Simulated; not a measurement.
**KPF6 (R-3): V_F, q = 0**

Aim: the structure, spin and electronic states of V_F in KPF6 (R-3) with charge 0. The model is a cell of 64 host atoms with 1 F taken out.

Calculated with an electronic-structure code; plane-wave PAW DFT, PBEsol; relaxation and single points of a defect supercell.

## Step 1: Set-up

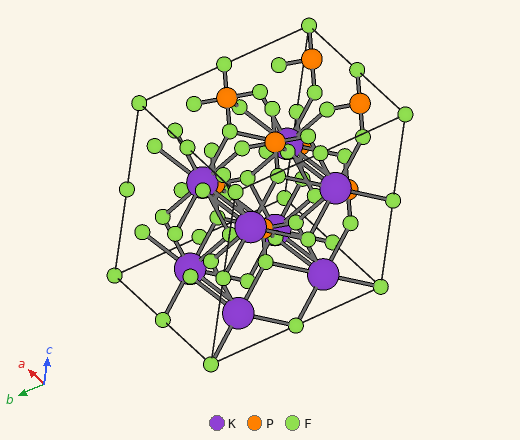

Start, viewed from a free direction; potassium purple, phosphorus orange, fluorine green. Bonds to atoms that aren't drawn are left out. Some periodic images of atoms are drawn too.

The cell holds 63 atoms: 8 K, 8 P and 47 F. Cell: a = 9.665 Å, b = 9.665 Å, c = 9.665 Å, α = 98.2°, β = 98.2°, γ = 98.2°. It derives from KPF6 (space group R-3). Nearest the centre at fractional (0.624, 0.463, 0.613): P57 at 1.63 Å, F32 at 2.29 Å, F51 at 2.29 Å, F14 at 2.31 Å, F37 at 2.31 Å, K41 at 2.91 Å, K56 at 2.91 Å, F44 at 2.94 Å.

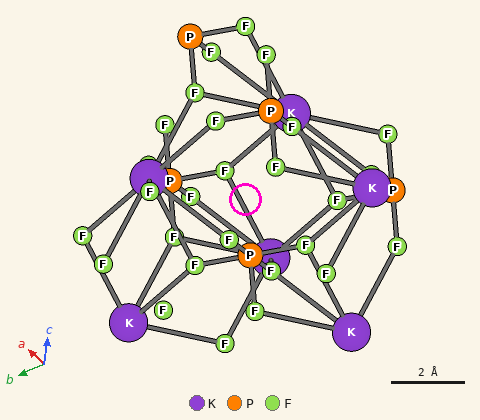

The atoms within 5 Å of the centre. A ring marks the centre wherever it is empty. Bonds to atoms that aren't drawn are left out.

As a file:

```xyz
63
Lattice="7.3059 4.2181 4.7174 -7.3059 4.2181 4.7174 0.0000 -8.4361 4.7174" Properties=species:S:1:pos:R:3 pbc="T T T"
K     0.0000    0.0000    3.5380
P     0.0000    0.0000    0.0000
F    -2.4695    1.5192    3.3042
F    -0.0809   -2.8983    3.3042
F    -2.5505   -1.3791    3.7719
F     0.0809    2.8983    3.7719
F     2.4695   -1.5192    3.7719
F     2.5505    1.3791    3.3042
K     0.0000   -4.2181    5.8967
P     0.0000   -4.2181    2.3587
F    -2.4695   -2.6988    5.6629
F    -0.0809   -7.1163    5.6629
F    -2.5505   -5.5971    6.1306
F     0.0809   -1.3198    6.1306
F     2.4695   -5.7373    6.1306
F     2.5505   -2.8390    5.6629
K    -3.6529    2.1090    5.8967
P    -3.6529    2.1090    2.3587
F    -6.1225    3.6283    5.6629
F    -3.7339   -0.7893    5.6629
F    -6.2034    0.7300    6.1306
F    -3.5720    5.0073    6.1306
F    -1.1834    0.5898    6.1306
F    -1.1025    3.4881    5.6629
K    -3.6529   -2.1090    8.2554
P    -3.6529   -2.1090    4.7174
F    -6.1225   -0.5898    8.0216
F    -3.7339   -5.0073    8.0216
F    -6.2034   -3.4881    8.4893
F    -3.5720    0.7893    8.4893
F    -1.1834   -3.6283    8.4893
F    -1.1025   -0.7300    8.0216
K     3.6529    2.1090    5.8967
P     3.6529    2.1090    2.3587
F     1.1834    3.6283    5.6629
F     3.5720   -0.7893    5.6629
F     1.1025    0.7300    6.1306
F     3.7339    5.0073    6.1306
F     6.1225    0.5898    6.1306
F     6.2034    3.4881    5.6629
K     3.6529   -2.1090    8.2554
P     3.6529   -2.1090    4.7174
F     3.5720   -5.0073    8.0216
F     1.1025   -3.4881    8.4893
F     3.7339    0.7893    8.4893
F     6.1225   -3.6283    8.4893
F     6.2034   -0.7300    8.0216
K     0.0000    4.2181    8.2554
P     0.0000    4.2181    4.7174
F    -2.4695    5.7373    8.0216
F    -0.0809    1.3198    8.0216
F    -2.5505    2.8390    8.4893
F     0.0809    7.1163    8.4893
F     2.4695    2.6988    8.4893
F     2.5505    5.5971    8.0216
K     0.0000    0.0000   10.6141
P     0.0000    0.0000    7.0761
F    -2.4695    1.5192   10.3803
F    -0.0809   -2.8983   10.3803
F    -2.5505   -1.3791   10.8480
F     0.0809    2.8983   10.8480
F     2.4695   -1.5192   10.8480
F     2.5505    1.3791   10.3803
```

The host's dielectric constants go in as inputs: (1.88, 1.88, 1.92) for the electrons alone, (7.64, 7.64, 5.17) with the ions, computed on the host (DFPT, PBEsol).

The cell's shortest repeat is 9.7 Å.

Spin is on, and the cell's moment is fixed at 1 μB.

## Step 2: Relaxing the atoms, PBEsol

The atoms start from small random displacements. Forces are taken at one point at (¼, ¼, ¼). The electron count is odd, so at least one spin is unpaired; this run locks the moment at 1 μB.

File q0_M1.relax/input.yaml:

```yaml
crystal:
  lattice:
    - [3.65294278, 2.1090275, 2.35869553]
    - [-3.65294278, 2.1090275, 2.35869553]
    - [0.0, -4.218055, 2.35869553]
  atoms:
    - { symbol: K, position: [0.5, 0.5, 0.5] }
    - { symbol: P, position: [0.0, 0.0, 0.0] }
    - { symbol: F, position: [0.24899503, 0.92503078, 0.22683984] }
    - { symbol: F, position: [0.22683984, 0.24899503, 0.92503078] }
    - { symbol: F, position: [0.07496922, 0.77316016, 0.75100497] }
    - { symbol: F, position: [0.77316016, 0.75100497, 0.07496922] }
    - { symbol: F, position: [0.75100497, 0.07496922, 0.77316016] }
    - { symbol: F, position: [0.92503078, 0.22683984, 0.24899503] }
  supercell: [2, 2, 2]
  defects: [{ vacancy: 42 }]
basis:
  ecutwfc: 420
  xc_grid: 2
hamiltonian:
  xc: pbesol
kpoints:
  mp_grid: { grid: [1, 1, 1], shift: [0.25, 0.25, 0.25] }
magnetization:
  spin_polarized: true
  initial_magnetization: 1
  spin_locking: { lock_magnetization: hard }
scf:
  occupations: { method: fixed }
  max_iter: 80
output:
  forces: true
  charged_corrections: { epsilon: [1.88, 1.88, 1.92], static_epsilon: [7.64, 7.64, 5.17] }
relax:
  f_tol: 0.02
  max_steps: 80
  random_displacement: { seed: 2103 }
checkpoint:
  write: "../q0_M1.relax.run"
  compress: false
  write_wavefunctions: true
  write_every: 100000
```

Launch:

```sh
> dft run input.yaml --threads 4 --pin off --max-ram 6594MiB --backend cpu --events-out ev --progress --plain --runs-dir out
```

Numbers of over 12 decimals in the logs are rounded to 6 here.

Log:

```text
[... repeated set-up lines and file paths are left out, and long positions are rounded to six places ...]
Engine: dft, aarch64-unknown-linux-gnu
Pseudopotentials: kind: paw
Pseudopotential: K, paw, valence charge 9, recommended cutoff 420 eV (normal), K.paw
Pseudopotential: P, paw, valence charge 5, recommended cutoff 420 eV (normal), P.paw
Pseudopotential: F, paw, valence charge 7, recommended cutoff 420 eV (normal), F.paw
Functional definition: PBEsol
  exchange = pbesol_x
  correlation = pbesol_c
Crystal: 63 atoms, lattice volume = 872.244 Å³
Basis set: ecut = 420 eV, 17013 PW (Γ), exchange–correlation on 144×144×144 points (8 copies of the dense FFT grid, shifted against one another)
Bands: 284, of which v1, the nominal top of the filled ones, is band 221 counted from 1 (220 counted from 0)
Symmetry: 1 space group operations
k-points: 1
Non-local potential: K, projectors of the file, l = 0: 3, l = 1: 2, l = 2: 2
Non-local potential: P, projectors of the file, l = 0: 2, l = 1: 2, l = 2: 2
Non-local potential: F, projectors of the file, l = 0: 2, l = 1: 2, l = 2: 1
PAW form: soft (Blöchl's): semilocal exchange-correlation on the pseudo side does not see the compensation charge
PAW frozen core: K, regenerated for the run's functional, and the local potential with it (the file was generated under x = pbe(κ = 0.804, μ = 0.219515), c = pbe(β = 0.066725))
PAW frozen core: P, regenerated for the run's functional, and the local potential with it (the file was generated under x = pbe(κ = 0.804, μ = 0.219515), c = pbe(β = 0.066725))
PAW frozen core: F, regenerated for the run's functional, and the local potential with it (the file was generated under x = pbe(κ = 0.804, μ = 0.219515), c = pbe(β = 0.066725))
PAW one-centre angular grid: K, 110 points (default); XC on 64 Gauss nodes
PAW one-centre angular grid: P, 110 points (default); XC on 64 Gauss nodes
PAW one-centre angular grid: F, 110 points (default); XC on 64 Gauss nodes
Initial density: superposition of atomic densities (chi_scale 0.1, normalization cell, long waves kept (reshape's long-wave potential 0.16 eV rms))
Starting moments: Σ|m| = 1 μB on 63 of 63 sites
Initial wavefunctions: pseudopotential atomic-orbital guess
Functional: x = pbesol(κ = 0.804, μ = 0.123457), c = pbesol(β = 0.046)
SCF iter   1: F=—  HF=-55740.895043 eV  |F-HF|=—  |Δ(HF+E_count)|=         —  Δρ=3.60e-2 (↑3.57e-2 ↓3.60e-2)  dr2=6.24e1  dr2_m=1.87e-1  M=1.000 μB ∫|m|=1.047 μB  β_m=0.30  ethr=3.10e-3  ⟨swp⟩=10.0  Hψ=2076  notcnv=0  defer=126
preconditioner: auto → Resta (q_TF=auto, 2.435 Å⁻¹)  ε∞=3.2  [insulator: Δε(μ)=1.874 eV  Ē_g=16.895 eV  n_scr=212 (ndim 8)  ℏωp=25.3 eV  f_vac=0.080  ε∞_Penn≈3.2]
spin=Collinear: Resta preconditioning applied to the charge; magnetization (m = ρ↑ − ρ↓) channel mixes plain (no charge-response kernel on spin).
SCF iter   2: F=—  HF=-55726.579463 eV  |F-HF|=—  |Δ(HF+E_count)|=    1.43e1  Δρ=2.48e-2 (↑2.46e-2 ↓2.48e-2)  dr2=3.08e1  dr2_m=1.36e-1  M=1.000 μB ∫|m|=1.040 μB  β_m=0.63  ethr=3.10e-3  ⟨swp⟩=7.0  Hψ=1070  notcnv=0  defer=122
SCF iter   3: F=—  HF=-55712.540108 eV  |F-HF|=—  |Δ(HF+E_count)|=    1.40e1  Δρ=5.27e-3 (↑5.27e-3 ↓5.22e-3)  dr2=1.34e0  dr2_m=2.02e-3  M=1.000 μB ∫|m|=1.035 μB  β_m=0.81  ethr=3.10e-3  ⟨swp⟩=6.0  Hψ=1306  notcnv=0  defer=122
SCF iter   4: F=—  HF=-55712.112021 eV  |F-HF|=—  |Δ(HF+E_count)|=   4.28e-1  Δρ=3.91e-3 (↑3.91e-3 ↓3.84e-3)  dr2=3.07e-1  dr2_m=4.66e-4  M=1.000 μB ∫|m|=1.027 μB  β_m=0.73  ethr=3.05e-4  ⟨swp⟩=5.0  Hψ=935  notcnv=0  defer=123
SCF iter   5: F=—  HF=-55712.038841 eV  |F-HF|=—  |Δ(HF+E_count)|=   7.32e-2  Δρ=8.90e-4 (↑8.75e-4 ↓8.90e-4)  dr2=1.92e-2  dr2_m=2.87e-5  M=1.000 μB ∫|m|=1.025 μB  β_m=0.75  ethr=6.95e-5  ⟨swp⟩=3.5  Hψ=877  notcnv=0  defer=123
SCF iter   6: F=—  HF=-55712.045169 eV  |F-HF|=—  |Δ(HF+E_count)|=   6.33e-3  Δρ=2.96e-4 (↑2.96e-4 ↓2.96e-4)  dr2=2.45e-3  dr2_m=5.84e-6  M=1.000 μB ∫|m|=1.024 μB  β_m=0.83  ethr=4.35e-6  ⟨swp⟩=3.5  Hψ=854  notcnv=0  defer=123
SCF iter   7: F=—  HF=-55712.049134 eV  |F-HF|=—  |Δ(HF+E_count)|=   3.96e-3  Δρ=2.09e-4 (↑2.09e-4 ↓2.06e-4)  dr2=9.05e-4  dr2_m=1.76e-6  M=1.000 μB ∫|m|=1.024 μB  β_m=0.70  ethr=5.56e-7  ⟨swp⟩=3.0  Hψ=1002  notcnv=0  defer=123
SCF iter   8: F=—  HF=-55712.049066 eV  |F-HF|=—  |Δ(HF+E_count)|=   6.80e-5  Δρ=4.56e-5 (↑4.56e-5 ↓4.21e-5)  dr2=4.78e-5  dr2_m=6.23e-7  M=1.000 μB ∫|m|=1.024 μB  β_m=0.84  ethr=2.05e-7  ⟨swp⟩=2.0  Hψ=944  notcnv=0  defer=123
SCF iter   9: F=-55712.049117 eV  HF=-55712.049121 eV  |F-HF|=3.87e-6  |Δ(HF+E_count)|=   5.56e-5  Δρ=2.04e-5 (↑2.04e-5 ↓2.00e-5)  dr2=9.00e-6  dr2_m=8.45e-9  M=1.000 μB ∫|m|=1.024 μB  ethr=2.27e-9  ⟨swp⟩=5.0  Hψ=1746  notcnv=0
SCF 1 converged in 9 iterations: F = -55712.049117 eV  dr2 = 9.00e-6
  greatest PAW one-centre occupation: 0.986 electrons in one spin orbital (limit 2), on the K atom at site 55 (counted from 0), in its partial waves of l = 0
relax step   1: F+E_penalty+E_count = -55712.04911747 eV  Δ(F+E_penalty+E_count) = +0.000e0 eV  max|allowed force component| = 3.585e0 eV/Å  Δτ_max = 0.0000 Å  (9 SCF iters, dr2 threshold 1.00e-5 eV, accepted)
[... the SCF cycles and remarks between the steps are left out from here to the last step ...]
relax step   2: F+E_penalty+E_count = -55713.55014484 eV  Δ(F+E_penalty+E_count) = -1.501e0 eV  max|allowed force component| = 2.560e0 eV/Å  Δτ_max = 0.1912 Å  (7 SCF iters, dr2 threshold 1.00e-4 eV, accepted)
relax step   3: F+E_penalty+E_count = -55714.54070591 eV  Δ(F+E_penalty+E_count) = -9.906e-1 eV  max|allowed force component| = 1.064e0 eV/Å  Δτ_max = 0.1432 Å  (7 SCF iters, dr2 threshold 1.00e-4 eV, accepted)
relax step   4: F+E_penalty+E_count = -55714.70636270 eV  Δ(F+E_penalty+E_count) = -1.657e-1 eV  max|allowed force component| = 1.621e-1 eV/Å  Δτ_max = 0.2000 Å  (7 SCF iters, dr2 threshold 1.00e-4 eV, accepted)
relax step   5: F+E_penalty+E_count = -55714.73037287 eV  Δ(F+E_penalty+E_count) = -2.401e-2 eV  max|allowed force component| = 5.262e-2 eV/Å  Δτ_max = 0.1175 Å  (7 SCF iters, dr2 threshold 1.64e-6 eV, accepted)
relax step   6: F+E_penalty+E_count = -55714.73256556 eV  Δ(F+E_penalty+E_count) = -2.193e-3 eV  max|allowed force component| = 3.089e-2 eV/Å  Δτ_max = 0.0286 Å  (7 SCF iters, accepted)
relax step   7: F+E_penalty+E_count = -55714.73320375 eV  Δ(F+E_penalty+E_count) = -6.382e-4 eV  max|allowed force component| = 2.547e-2 eV/Å  Δτ_max = 0.0255 Å  (7 SCF iters, accepted)
SCF iter   1: F=—  HF=-55714.731707 eV  |F-HF|=—  |Δ(HF+E_count)|=         —  Δρ=6.95e-4 (↑6.55e-4 ↓6.95e-4)  dr2=3.32e-3  dr2_m=1.76e-4  M=1.000 μB ∫|m|=1.035 μB  β_m=0.30  ethr=6.28e-6  ⟨swp⟩=6.0  Hψ=1233  notcnv=0  defer=123
SCF iter   2: F=—  HF=-55714.731523 eV  |F-HF|=—  |Δ(HF+E_count)|=   1.83e-4  Δρ=4.79e-4 (↑4.50e-4 ↓4.79e-4)  dr2=1.43e-3  dr2_m=9.12e-5  M=1.000 μB ∫|m|=1.035 μB  β_m=0.59  ethr=7.53e-7  ⟨swp⟩=2.0  Hψ=592  notcnv=0  defer=123
SCF iter   3: F=—  HF=-55714.731497 eV  |F-HF|=—  |Δ(HF+E_count)|=   2.68e-5  Δρ=5.59e-5 (↑5.54e-5 ↓5.59e-5)  dr2=2.89e-5  dr2_m=2.07e-6  M=1.000 μB ∫|m|=1.035 μB  β_m=0.66  ethr=3.24e-7  ⟨swp⟩=2.5  Hψ=791  notcnv=0  defer=123
SCF iter   4: F=—  HF=-55714.733354 eV  |F-HF|=—  |Δ(HF+E_count)|=   1.86e-3  Δρ=1.51e-5 (↑1.51e-5 ↓1.48e-5)  dr2=4.78e-6  dr2_m=6.96e-8  M=1.000 μB ∫|m|=1.035 μB  β_m=0.63  ethr=6.56e-9  ⟨swp⟩=2.5  Hψ=898  notcnv=0  defer=123
SCF iter   5: F=—  HF=-55714.733354 eV  |F-HF|=—  |Δ(HF+E_count)|=   3.40e-7  Δρ=5.74e-6 (↑5.74e-6 ↓5.73e-6)  dr2=6.81e-7  dr2_m=1.05e-8  M=1.000 μB ∫|m|=1.035 μB  β_m=0.75  ethr=1.08e-9  ⟨swp⟩=2.5  Hψ=878  notcnv=0  defer=122
SCF iter   6: F=—  HF=-55714.733354 eV  |F-HF|=—  |Δ(HF+E_count)|=   1.75e-7  Δρ=1.94e-6 (↑1.79e-6 ↓1.94e-6)  dr2=1.04e-7  dr2_m=7.21e-10  M=1.000 μB ∫|m|=1.035 μB  β_m=0.77  ethr=2.27e-11  ⟨swp⟩=4.5  Hψ=1705  notcnv=0
SCF iter   7: F=-55714.733354 eV  HF=-55714.733354 eV  |F-HF|=1.08e-8  |Δ(HF+E_count)|=   1.40e-8  Δρ=9.19e-7 (↑9.19e-7 ↓8.98e-7)  dr2=1.96e-8  dr2_m=1.13e-10  M=1.000 μB ∫|m|=1.035 μB  ethr=2.27e-11  ⟨swp⟩=4.0  Hψ=1448  notcnv=0
SCF 8 converged in 7 iterations: F = -55714.733354 eV  dr2 = 1.96e-8
relax step   8: F+E_penalty+E_count = -55714.73335401 eV  Δ(F+E_penalty+E_count) = -1.503e-4 eV  max|allowed force component| = 1.070e-2 eV/Å  Δτ_max = 0.0118 Å  (7 SCF iters, accepted)
NSCF: frozen V_eff on 1 k-points
the band table was solved once a step of the walk had ended and its energy, with any forces and stress, was formed, with the checks that follow a solve (2613 applications of the Hamiltonian). They found nothing against the state; [...]
SCF converged after 7 iterations
Stability checked in part: among states of this total moment the steps that led to this state did not find it unstable. No probe was made; neither looks for a lower state of another moment (fixed_total_moment; see scf.lower_state_search)
Magnetization: 1.0000 μB (221.0000 up, 220.0000 down)
Absolute magnetization: 1.0423 μB (∫|ρ↑−ρ↓|, with the PAW one-centre terms)
Spin contamination: 0.0014 ħ² per cell (⟨S²⟩ above its minimum at these occupations)
Per-site moments (μB) at R_I (Å): [(0.000500747, 1.163894), (4.363757803736766e-6, 0.669600), (1.3119751637583255e-5, 0.671871), [... 60 left out ...]
Free energy (F): -55714.733354 eV
Harris-Foulkes:  -55714.733354 eV  (|F-HF|=1.08e-8)
Internal energy: -55714.733354 eV  (E = F + TS)
E sigma→0 (E₀):  -55714.733354 eV
Fermi energy:    4.195943 (↑ 4.195943, ↓ 0.353601) eV
--- Per-component energies (eV) ---
  E_band       = -3458.392460
  E_kinetic    = 12402.381134
  E_local      = -37778.656971  (includes V_loc(G=0)·N_el)
  E_nonlocal   = 3798.437961
  E_hartree    = 14049.958608
  E_xc         = -5269.875702
  E_vxc        = -6585.715251  (∫ρ·V_xc dr)
  E_paw        = -19631.290428  (= ΣΔE_a)
  E_vpaw       = -3394.852391  (= ΣTr[D̂ρ^β])
  E_aug_tail   = 0.097084  (compensation charges beyond the density's cutoff)
  E_ewald      = -23289.011694
  E_core_change = 3.226654  (= ΣΔE_core)
  E_smearing   = -0.000000  (= −TS)
  E_closure    = 0.000000  (closes the sum)
  Σ components = -55714.733354   (vs F -55714.733354, Δ=0.00e0)
--- Forces (eV/Å), atoms counted from 1 ---
  atom   1  K     -0.00264886     0.00318042     0.00271532
  atom   2  P     -0.00126204     0.00088147     0.00275487
  [... 11 atoms left out ...]
  atom  14  F     -0.00177981    -0.00018974    -0.00086360
  [... 17 atoms left out ...]
  atom  32  F      0.00588543     0.00214684    -0.00359141
  [... 4 atoms left out ...]
  atom  37  F     -0.00373636    -0.00456116    -0.00121719
  [... 3 atoms left out ...]
  atom  41  K     -0.00121208    -0.00151572     0.00577666
  [... 2 atoms left out ...]
  atom  44  F      0.00060990     0.00213754    -0.00075862
  atom  45  F      0.00222985    -0.00095877     0.00197470
  [... 5 atoms left out ...]
  atom  51  F     -0.00262586    -0.00534843    -0.00170506
  [... 4 atoms left out ...]
  atom  56  K      0.00002645    -0.00255006    -0.00296138
  atom  57  P      0.00070162     0.00677086     0.00667951
  [... 4 atoms left out ...]
  atom  62  F      0.00125669    -0.00048111     0.00405393
  [... 1 atom left out ...]
  max |Σ_I F_I| component: 4.71e-5 eV/Å
--- Band table (eV) ---
  k-point 0 ↑: bands = ["-25.2289", "-25.1706", "-25.1215", "-25.1125", [... 276 left out ...] "13.4699", "13.4887", "13.4946", "13.5709"]
  k-point 0 ↓: bands = ["-25.2282", "-25.1706", "-25.1207", "-25.1118", [... 276 left out ...] "13.4855", "13.5017", "13.5202", "13.5792"]
--- Relaxed structure (8 steps of the walk, 8 accepted, 0 SCFs on fresh bases) ---
  F+E_penalty+E_count = -55714.73335401 eV   max|allowed force component| = 1.070e-2 eV/Å
  atoms:
    - { symbol: K, position: [0.249134, 0.249201, 0.248758] }
    - { symbol: P, position: [0.000509, -0.002316, 0.001040] }
    [... 11 atoms left out ...]
    - { symbol: F, position: [0.371442, 0.375543, 0.529114] }
    [... 17 atoms left out ...]
    - { symbol: F, position: [0.468718, 0.614288, 0.632992] }
    [... 4 atoms left out ...]
    - { symbol: F, position: [0.529961, 0.383426, 0.364601] }
    [... 3 atoms left out ...]
    - { symbol: K, position: [0.757307, 0.239890, 0.757667] }
    [... 2 atoms left out ...]
    - { symbol: F, position: [0.542280, 0.392433, 0.864670] }
    - { symbol: F, position: [0.870768, 0.384518, 0.540758] }
    [... 5 atoms left out ...]
    - { symbol: F, position: [0.626651, 0.622068, 0.469115] }
    [... 4 atoms left out ...]
    - { symbol: K, position: [0.748243, 0.754513, 0.749091] }
    - { symbol: P, position: [0.497911, 0.499337, 0.497786] }
    [... 4 atoms left out ...]
    - { symbol: F, position: [0.877690, 0.531206, 0.885301] }
    [... 1 atom left out ...]
```

It took 2.5 min on 4 threads of Arm Neoverse V2, shared host; peak memory 2.8 GiB.

Step by step:

| step | energy less that of the first step (eV) | largest force component (eV/Å) |
| --- | --- | --- |
| 1 | 0.0000 | 3.5851 |
| 2 | -1.5010 | 2.5597 |
| 3 | -2.4916 | 1.0642 |
| 4 | -2.6572 | 0.1621 |
| 5 | -2.6813 | 0.0526 |
| 6 | -2.6834 | 0.0309 |
| 7 | -2.6841 | 0.0255 |
| 8 | -2.6842 | 0.0107 |

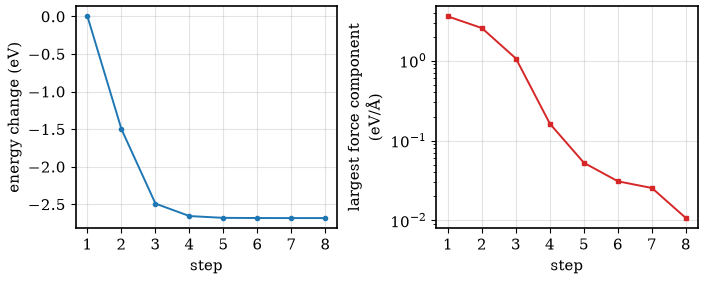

Energy and largest force along the relaxation.

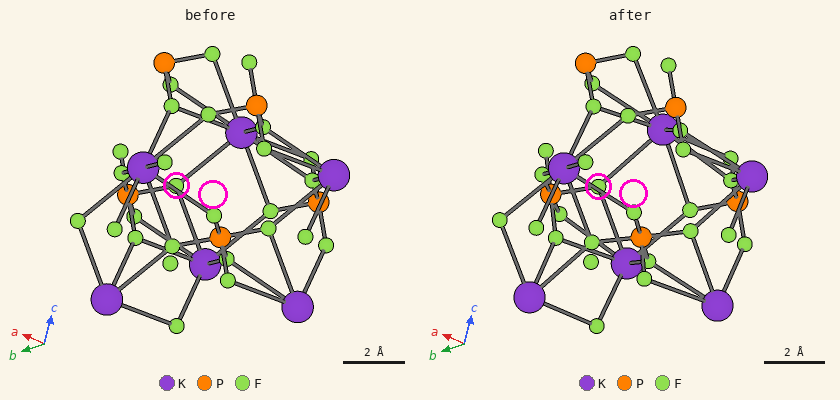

Before and after: the atoms that start within 5 Å of the centre. F45, which moves most, is ringed if it is among them. A ring with no atom in it marks the empty centre. Bonds to atoms that aren't drawn are left out.

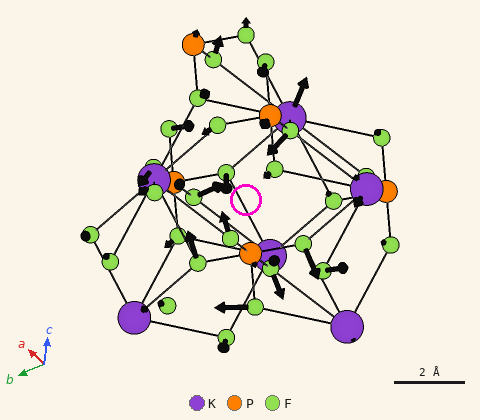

Displacements in the relaxation from the typed sites near the centre, exaggerated, the mean shift taken out; the longest in the cell stands for 0.19 Å. A ring marks the centre wherever it is empty. Bonds to atoms that aren't drawn are left out.

The atoms that moved most (Å, from the sites as typed, ahead of the random displacement, the mean shift of all atoms taken out):

| atom | dx | dy | dz | length |
| --- | --- | --- | --- | --- |
| F45 | -0.184 | -0.055 | -0.014 | 0.192 |
| F11 | -0.081 | -0.134 | -0.043 | 0.163 |
| F14 | -0.113 | 0.009 | -0.109 | 0.157 |
| F23 | -0.059 | 0.069 | 0.117 | 0.148 |
| K41 | 0.125 | -0.075 | 0.025 | 0.148 |
| F5 | -0.019 | -0.137 | -0.042 | 0.145 |
| F51 | 0.112 | -0.008 | 0.084 | 0.141 |
| F44 | -0.010 | 0.138 | 0.001 | 0.138 |

The largest force component ends at 0.0107 eV/Å, within the tolerance of 0.02 eV/Å. The energy fell by 2.68 eV, counted from the randomly displaced start.

Neighbours of the ideal centre at the end:

| atom | distance (Å) |
| --- | --- |
| P57 | 1.649 |
| F51 | 2.222 |
| F32 | 2.255 |
| F37 | 2.419 |
| F14 | 2.450 |
| F45 | 2.751 |
| F44 | 2.803 |
| K56 | 2.941 |

[end of part 1 of 2]

[Logs are printed without paths, hosts, clocks, repeated set-up lines and the standing remarks that a program may print on its own settings, such as how far it seeks lower states.]

[Hosts, paths, dates, database ids (printed as entryN), source tags and the programs' standing remarks are cut or masked in the printed files.]

[A defect's name tells the site on which it was built; relaxed atoms can leave that site.]

[For some hosts the program warned that the k-mesh of the response run may be too coarse for force constants and the static dielectric constant; such warnings are not shown here.]
